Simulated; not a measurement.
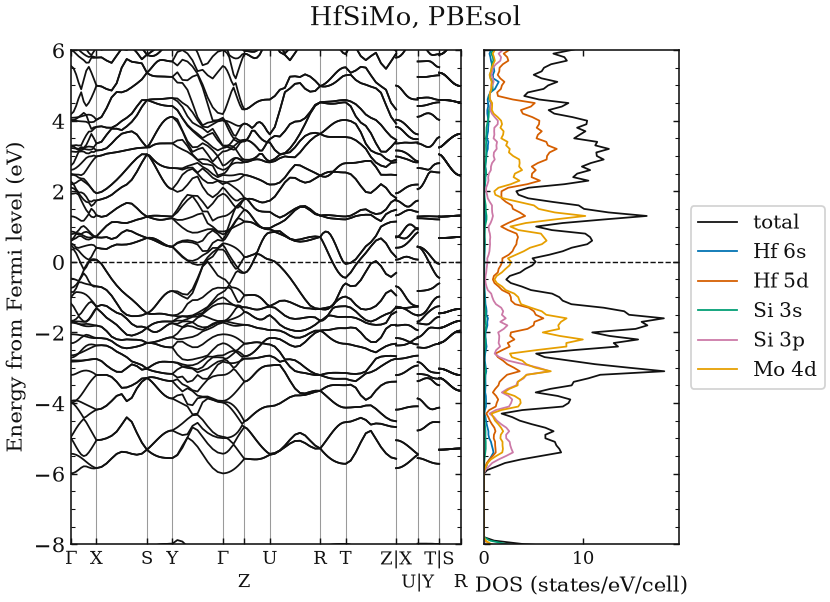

Band structure and density of states. Energies are counted from the Fermi level. The partial curves are projected on Löwdin-orthogonalised atomic shells.

System: HfSiMo, space group Pnma, 12 atoms in the cell.

Level of theory: DFT PBEsol, scalar-relativistic, plane waves, PAW, no spin polarisation, 6×12×6 k mesh, 420 eV cutoff, Gaussian smearing of 0.1 eV.

Does this material conduct, going by its bands?

Answer. A metal: bands cross the Fermi level along this path.

What is the density of states at the Fermi level?

Answer. The density of states at the Fermi level isn't well fixed here: it changes fast, and within 0.3 eV it runs from 3.7 to 8 per eV and cell.

Which states dominate at the Fermi level?

Answer. By projected weight, the states within 0.3 eV of the Fermi level are Mo 4d (55 %) and Hf 5d (40 %).

The cell is at −5 GPa in this functional. Spin-orbit coupling is left out, which matters for Hf.

The PBEsol single point behind this (12 atoms in its input) needed 7.7 min of wall time on one thread of Intel Xeon at 2.7 GHz, with a peak memory of 2.2 GiB. The host was shared with other jobs. The program was a development build.
